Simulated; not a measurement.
# Run report: Co2O2, single-point calculation

Co2O2, multiplicity 9, computed with UKS CAM-B3LYP/def2-TZVP.

Some settings of this run were made unusual or wrong on purpose. The geometry comes from this level: PBE0-D4/def2-SVP.

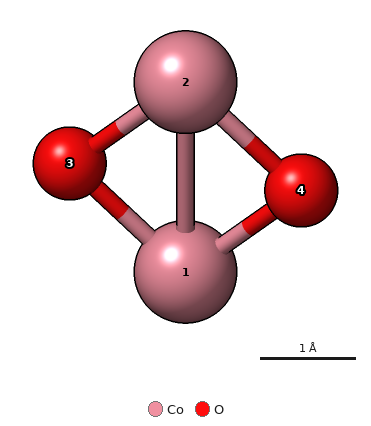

The structure (ball-and-stick view, seen at a tilt; atoms are numbered from 1 in the order of the input). Sticks mark near contacts.

### Input file
```yaml
crystal:
  periodic: [false, false, false]
  atoms:
    - {symbol: Co, position_ang: [-0.977123, 0.237373, -0.601568]}
    - {symbol: Co, position_ang: [0.977039, -0.237513, 0.601683]}
    - {symbol: O, position_ang: [-0.304913, 0.872549, 0.839541]}
    - {symbol: O, position_ang: [0.304996, -0.872408, -0.839667]}
basis:
  gaussian: {orbitals: def2-TZVP, nuclear_model: gaussian}
magnetization: {spin_polarized: true, initial_magnetization: 8}
hamiltonian: {xc: {name: CAM-B3LYP}}
scf: {lower_state_search: off}
```

Launch command:
```bash
dft run in.yaml --threads 4 --pin off --events-out ev --progress --plain --max-ram 3916MiB
```

### Log
```
Functional definition: CAM-B3LYP
  name "CAM-B3LYP"
  cite "Yanai, Tew & Handy, Chem. Phys. Lett. 393, 51 (2004) doi:10.1016/j.cplett.2004.06.011"
  cite "Iikura, Tsuneda, Yanai & Hirao, J. Chem. Phys. 115, 3540 (2001) doi:10.1063/1.1383587"
  cite "Becke, Phys. Rev. A 38, 3098 (1988) doi:10.1103/PhysRevA.38.3098"
  cite "Lee, Yang & Parr, Phys. Rev. B 37, 785 (1988) doi:10.1103/PhysRevB.37.785"
  cite "Vosko, Wilk & Nusair, Can. J. Phys. 58, 1200 (1980) doi:10.1139/p80-159"
  parameter alpha = 0.19
  parameter beta = 0.46
  parameter omega = 0.33/bohr
  parameter ac = 0.81
  # Exact exchange under (alpha + beta erf(omega r))/r, Becke's under what is left of 1/r.
  exchange = (1 - alpha - beta)*b88_x + beta*b88_x_sr(omega) + alpha*exact_x + beta*exact_x_lr(omega)
  correlation = (1 - ac)*vwn5_c + ac*lyp_c
these checks for a lower state are left out or cut short: stability, starts, cluster_reference, orbital_swaps, neighbouring_geometries, increment
1342 factors; their error is unknown
211 factors; integrals over basis functions are off by at most 2.6e-5 eV
mean field evaluation 1: about -79341.5484 eV, gradient 4.7e1 eV
mean field evaluation 2: about -79332.2584 eV, gradient 7.0e1 eV
mean field evaluation 4: about -79348.8560 eV, gradient 2.4e0 eV
mean field evaluation 8: about -79349.0189 eV, gradient 4.4e-1 eV
mean field evaluation 16: about -79349.2598 eV, gradient 6.9e-2 eV
mean field evaluation 32: about -79350.5343 eV, gradient 7.2e-4 eV
mean field -79350.53432021 eV, -2916.0783505438 hartree, gradient 2.0e-6 eV, S^2 20.037516; 0 other end points of the search recorded, 0 dependent functions left out
reference -79350.53441979 eV, -2916.0783542031 hartree; 39, 31 occupied and 113, 121 virtual orbitals, 1342 factors
Total energy: -79350.53441979 eV, -2916.0783542031 hartree
Checks for a lower state left out: stability, starts, cluster_reference, orbital_swaps, neighbouring_geometries, increment
```

### Outcome

| quantity | value |
| --- | --- |
| outcome | converged |
| total energy | −79350.5344 eV |
| ⟨S²⟩ | 20.038 |
| hardware | 4 threads of Arm Neoverse V1, 23 GiB of memory available, shared host |
| wall time | 14 s (CPU time 51 s) |
| peak memory | 0.65 GiB |

### What went wrong

This input holds a deliberate fault: spin. The program still converged, but the numbers can't be taken as results for the intended system.
